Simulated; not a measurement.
Related calculations, starting from CO2 (Pa-3).

```
C O
1.0
     5.49707    0.00000    0.00000
     0.00000    5.49707    0.00000
     0.00000    0.00000    5.49707
C O
4 8
Direct
  0.00000 0.00000 0.00000
  0.50000 0.00000 0.50000
  0.50000 0.50000 0.00000
  0.00000 0.50000 0.50000
  0.12254 0.12254 0.12254
  0.37746 0.87746 0.62254
  0.62254 0.37746 0.87746
  0.87746 0.62254 0.37746
  0.87746 0.87746 0.87746
  0.62254 0.12254 0.37746
  0.37746 0.62254 0.12254
  0.12254 0.37746 0.62254
```

The cell and positions are those that the Materials Project relaxed with its own functionals (PBE, PBE+U or r2SCAN), kept fixed.

Gaps on one mesh (2×2×2 mesh, 692 empty bands, screening to 150 eV, PAW set soft_1 files) as the start is changed. Program: an electronic-structure code.

| run | exact-exchange fraction | start gap (eV) | G0W0 gap (eV) |
| --- | --- | --- | --- |
| PBE | 0 | 6.871 | 10.546 |
| PBE with 20 % exact exchange | 0.2 | 8.897 | 11.247 |
| PBE with 35 % exact exchange | 0.35 | 10.440 | 11.685 |
| PBE with 50 % exact exchange | 0.5 | 12.003 | 12.070 |
| PBE with 60 % exact exchange | 0.6 | 13.055 | 12.303 |

Q: Fit the last column against the exact-exchange fraction by a straight line and predict the withheld run, PBE with 5 % exact exchange (exact-exchange fraction = 0.05). How good is the prediction?

Least squares: the means are x = 0.33 and y = 11.570 eV; Σ(x − x̄)(y − ȳ) = 0.6654 and Σ(x − x̄)² = 0.228, so the slope is 2.918.

G0W0: 10.607 +2.9185 x eV, with an r.m.s. residual of 0.051 eV. It predicts 10.753 eV; the run gave 10.736 eV, a miss of −0.017 eV, 1 % of the range of the series. The miss is well under the scatter of the fit, which is partly luck.

With all rows in place the slope between neighbours lies between +2.329 and +3.815, so the series is no line and its intercept is not to be trusted.

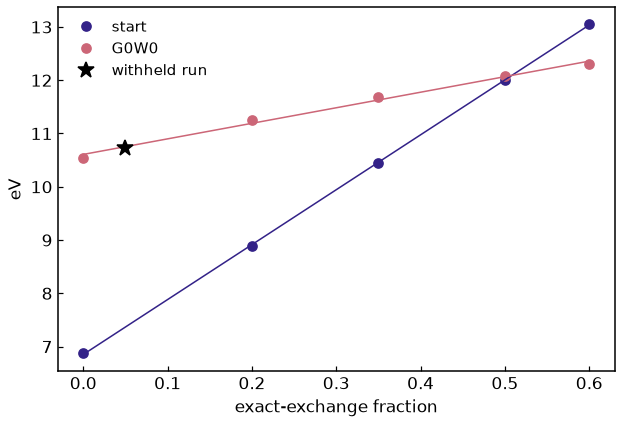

The fit and the withheld run.

The start's gap rises by 10.31 eV per unit and the G0W0 gap by 2.92 eV, 28 % of it: G0W0 removes part of the dependence on its start, not all.

Limits: not at the basis limit; coarse k mesh.

Measured cost of this study's runs, whether or not they are used above (G0W0, CO2, 12 atoms, k-mesh 2×2×2, cutoff 420 eV, 692 empty bands, screening cutoff 150 eV, contour deformation), all on 1 × NVIDIA H100 80GB HBM3 (shared by up to 6 runs) with 2 threads of AMD EPYC 7R13 (Zen 3), shared host:

| level | runs | wall time |
| --- | --- | --- |
| PBE | 1 | 9 s |
| PBE-type hybrid | 5 | 32 to 39 s each |

[Paths, hosts, dates, memory and timing lines, banners, echoed tables and standing remarks are left out of the program output.]

[Logs are printed without paths, hosts, clocks, repeated set-up lines and the standing remarks that a program may print on its own settings, such as how far it seeks lower states.]

[Runs of the session that timed out or met a known fault of the program may be left out.]

[Cells called generated may have been cut or substituted from an entry of the Crystallography Open Database or the Materials Project.]

[Hosts, paths, dates, database ids (printed as entryN), source tags and the programs' standing remarks are cut or masked in the printed files.]
